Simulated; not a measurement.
# A series of single points on TaAgO$_{3}$

System: TaAgO$_{3}$ (P4/mmm, 5 atoms in the cell).
Method: DFT LDA, scalar-relativistic, plane waves, PAW, no spin polarisation.

The 7 runs differ only in the geometry, by an even scaling of the cell at fixed fractional positions. The structure derives from a Materials Project entry.

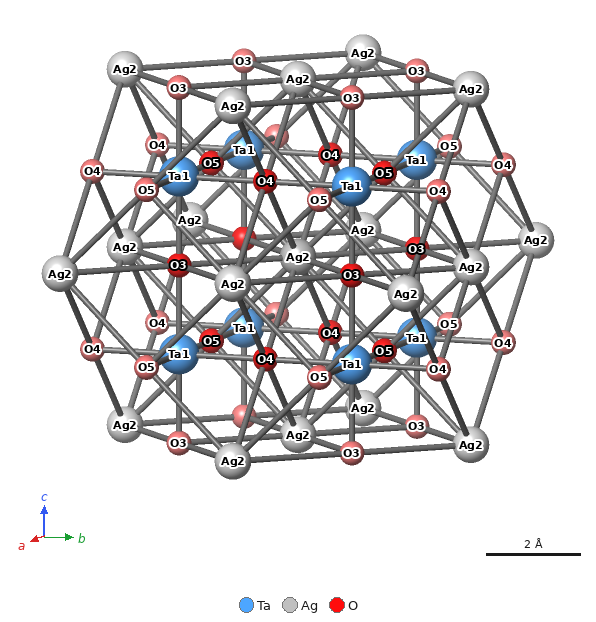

Figure 1. The structure of run 4 (ball-and-stick view of the cell of the calculation, seen slightly off an axis; neighbours outside the cell are drawn fainter; atoms are numbered from 1 in the order of the input).

**Input of run 4**
```yaml
crystal:
  lattice:
    - [3.9543070826, 0.0, 0.0]
    - [0.0, 3.9543070826, 0.0]
    - [0.0, 0.0, 3.8499133756]
  atoms:
    - { symbol: Ta, position: [0.0, 0.0, 0.0] }
    - { symbol: Ag, position: [0.5, 0.5, 0.5] }
    - { symbol: O, position: [0.0, 0.0, 0.5] }
    - { symbol: O, position: [0.0, 0.5, 0.0] }
    - { symbol: O, position: [0.5, 0.0, 0.0] }
basis:
  ecutwfc: 520.0
kpoints:
  mp_grid: { grid: [8, 8, 8] }
hamiltonian:
  xc: lda
  pseudopotentials: { kind: paw }
scf:
  occupations: { method: gaussian, width: 0.05 }
output:
  forces: true
  stress: true
  eigenvalues: true
```

Command:
```bash
dft run input.yaml --threads 1 --pin off --max-ram 2048MiB --backend cpu --events-out ev --progress --plain --runs-dir out
```

Run 6 differs from it as follows:
```diff
-    - [3.9543070826, 0.0, 0.0]
-    - [0.0, 3.9543070826, 0.0]
-    - [0.0, 0.0, 3.8499133756]
+    - [4.0570559831, 0.0, 0.0]
+    - [0.0, 4.0570559831, 0.0]
+    - [0.0, 0.0, 3.9499497052]
```

**Results, with one run withheld**

| run | volume per atom (Å³) | free energy per atom, from the lowest run given (meV) | pressure (GPa) | gap on the mesh (eV) |
| --- | --- | --- | --- | --- |
| 1 | 10.595 | 165.03 | 40.70 | 1.76 |
| 2 | 11.077 | 68.36 | 24.18 | 1.68 |
| 3 | 11.558 | 16.34 | 10.95 | 1.60 |
| 4 | 12.040 | 0.00 | 0.30 | 1.53 |
| 5 | 12.521 | 12.41 | −8.25 | 1.47 |
| 6 | 13.003 | ? | ? | ? |
| 7 | 13.485 | 102.11 | −20.65 | 1.36 |

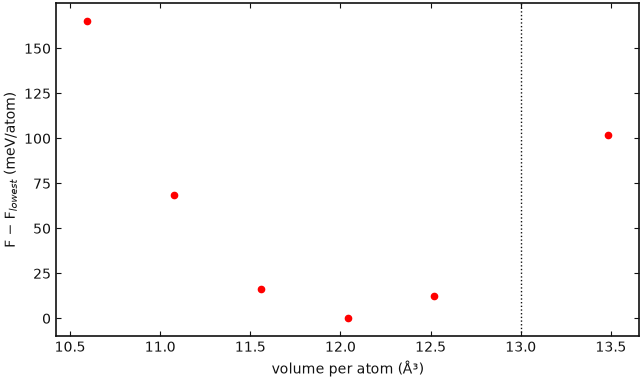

Figure 2. Free energy per atom of the runs given; the dotted line marks run 6.

Fit the runs given and predict run 6.

A cubic polynomial in V^(−2/3) (the Birch–Murnaghan form), fitted to the 6 runs given, misses them by at most 0.02 meV per atom. With x = V^(−2/3) − 0.19275 Å⁻², it reads F = 3.6088 + 2834.6 x + 5.5837e+05 x² + 6.409e+05 x³ (meV per atom). At run 6 it gives 47.93 meV per atom, and the run itself gives 47.97. The slope of the fit gives a pressure −dF/dV of −15.14 GPa there, and the run prints −15.14 GPa. The fit has its minimum at 12.055 Å³ per atom, where V d²F/dV² gives 237 GPa. Cell shape and fractional positions are held, so this is the stiffness under even scaling; the relaxed bulk modulus wasn't computed. The gap on the mesh goes, without turning, from 1.76 eV in run 1 to 1.36 eV in run 7; run 6 has 1.42 eV. These are gaps of this functional on this mesh, which can miss the band edges; they aren't the measured gap.

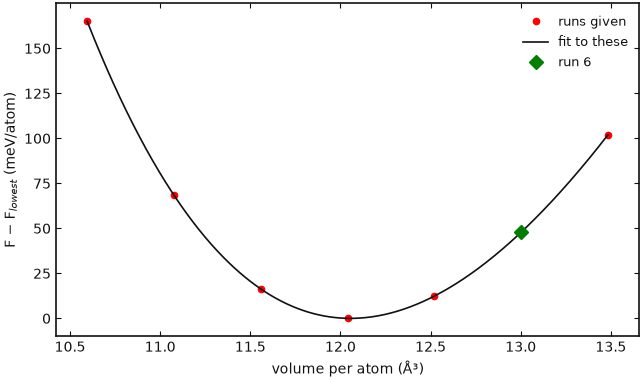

Figure 3. The fit and the withheld run.

**Output, shortened to warnings, some set-up lines, iterations and results (run 6)**
```
Basis set: ecut = 520 eV, 1775 PW (Γ)
Symmetry: 16 space group operations
k-points: 75 of 512
Initial density: superposition of atomic densities (neutral atoms: chi_scale 0, normalization atom), corrected by the library's trained network
[...]
SCF iter   1: F=—  HF=-18808.599629 eV  |F-HF|=—  |Δ(HF+E_count)|=         —  Δρ=2.02e-2  dr2=2.56e-1  ethr=1.77e-3  ⟨swp⟩=5.9  Hψ=8676  notcnv=0
SCF iter   2: F=—  HF=-18808.549169 eV  |F-HF|=—  |Δ(HF+E_count)|=   5.05e-2  Δρ=7.32e-3  dr2=3.75e-2  ethr=5.12e-4  ⟨swp⟩=2.1  Hψ=3207  notcnv=0  defer=61
SCF iter   3: F=—  HF=-18808.540176 eV  |F-HF|=—  |Δ(HF+E_count)|=   8.99e-3  Δρ=1.76e-3  dr2=1.82e-3  ethr=7.50e-5  ⟨swp⟩=2.0  Hψ=3486  notcnv=0  defer=75
SCF iter   4: F=—  HF=-18808.539711 eV  |F-HF|=—  |Δ(HF+E_count)|=   4.65e-4  Δρ=3.37e-4  dr2=4.38e-5  ethr=3.64e-6  ⟨swp⟩=2.1  Hψ=3004  notcnv=0
SCF iter   5: F=—  HF=-18808.539701 eV  |F-HF|=—  |Δ(HF+E_count)|=   9.28e-6  Δρ=8.93e-5  dr2=2.77e-6  ethr=8.76e-8  ⟨swp⟩=2.0  Hψ=3881  notcnv=0
SCF iter   6: F=—  HF=-18808.539702 eV  |F-HF|=—  |Δ(HF+E_count)|=   1.16e-6  Δρ=2.10e-5  dr2=2.67e-7  ethr=5.54e-9  ⟨swp⟩=2.0  Hψ=2785  notcnv=0
SCF iter   7: F=-18808.539702 eV  HF=-18808.539702 eV  |F-HF|=4.64e-9  |Δ(HF+E_count)|=   2.17e-8  Δρ=3.98e-6  dr2=1.30e-8  ethr=2.00e-10  ⟨swp⟩=4.9  Hψ=7797  notcnv=0
SCF 1 converged in 7 iterations: F = -18808.539702 eV  dr2 = 1.30e-8
SCF converged after 7 iterations
Free energy (F): -18808.539702 eV
Harris-Foulkes:  -18808.539702 eV  (|F-HF|=4.64e-9)
Internal energy: -18808.539702 eV  (E = F + TS)
E sigma→0 (E₀):  -18808.539702 eV
Fermi energy:    10.615933 eV
--- Per-component energies (eV) ---
  E_band       = -506.942725
  E_kinetic    = 1405.905743
  E_local      = -4246.797031  (includes V_loc(G=0)·N_el)
  E_nonlocal   = 260.739644
  E_hartree    = 1715.068104
  E_xc         = -611.504008
  E_vxc        = -709.885497  (∫ρ·V_xc dr)
  E_paw        = -12363.981460  (= ΣΔE_a)
  E_vpaw       = -647.044103  (= ΣTr[D̂ρ^β])
  E_aug_tail   = 0.002385  (compensation charges beyond the density's cutoff)
  E_ewald      = -4969.247555
  E_core_change = 1.274475  (= ΣΔE_core)
  E_smearing   = -0.000000  (= −TS)
  E_closure    = -0.000000  (closes the sum)
  Σ components = -18808.539702   (vs F -18808.539702, Δ=0.00e0)
--- Forces (eV/Å), atoms counted from 1 ---
  atom   1  Ta    -0.00000000    -0.00000000     0.00000000
  atom   2  Ag     0.00000000     0.00000000     0.00000000
  atom   3  O      0.00000000     0.00000000     0.00000000
  atom   4  O      0.00000000     0.00000000     0.00000000
  atom   5  O     -0.00000000     0.00000000     0.00000000
  max |Σ_I F_I| component: 2.52e-28 eV/Å
--- Stress (GPa, compression-positive) ---
      -17.650716       0.000000       0.000000
        0.000000     -17.650716       0.000000
        0.000000       0.000000     -10.106542
  P = ⅓ Tr σ = -15.1360 GPa (-151.360 kbar)
```

Notes: Spin–orbit coupling is left out, which matters for Ta.

Run times: 7 timed runs behind this (LDA single point; inputs of 5 atoms) needed 15 to 17 s of wall time each (median 16 s), on one thread of Arm Neoverse N1. The hosts were shared with other jobs. The program was a development build.
